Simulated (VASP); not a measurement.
# PtS₂: electron bands

PtS₂ in the trigonal space group P3̄m1, a = 3.543 Å and c = 5.039 Å. These bands were computed with LDA and spin–orbit coupling in VASP (a plane-wave cutoff of 350 eV and 9 × 9 × 4 k-points). Dots are the computed points. Zero is the top of the valence band.

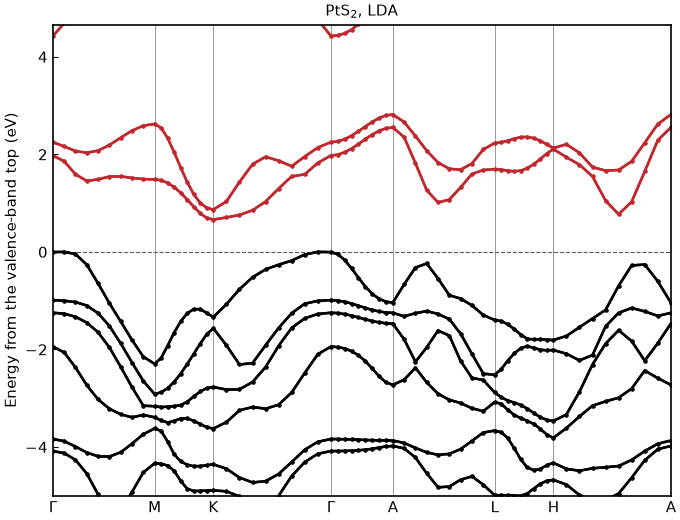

Along this path the valence-band top lies between Γ and M (about 11 % of the way from Γ) and the conduction-band bottom at K. The gap between them is 0.66 eV and indirect; the smallest vertical gap is 1.31 eV, between A and H (about 33 % of the way from A). LDA as a rule gives too small a gap, so the measured one is probably larger.

| point | highest filled (eV) | lowest empty (eV) | difference (eV) |
| --- | --- | --- | --- |
| Γ | 0.00 | 1.98 | 1.98 |
| M | −2.30 | 1.49 | 3.78 |
| K | −1.34 | 0.66 | 2.00 |
| A | −1.04 | 2.55 | 3.59 |
| L | −1.40 | 1.70 | 3.09 |
| H | −1.81 | 2.11 | 3.92 |

Measured cost: 44 s on 4 MPI ranks of AMD EPYC 7R43 (Zen 3), shared host (VASP, SCF and bands, LDA, spin-orbit, PtS2, 3 atoms, k-mesh 9×9×4, cutoff 350 eV).
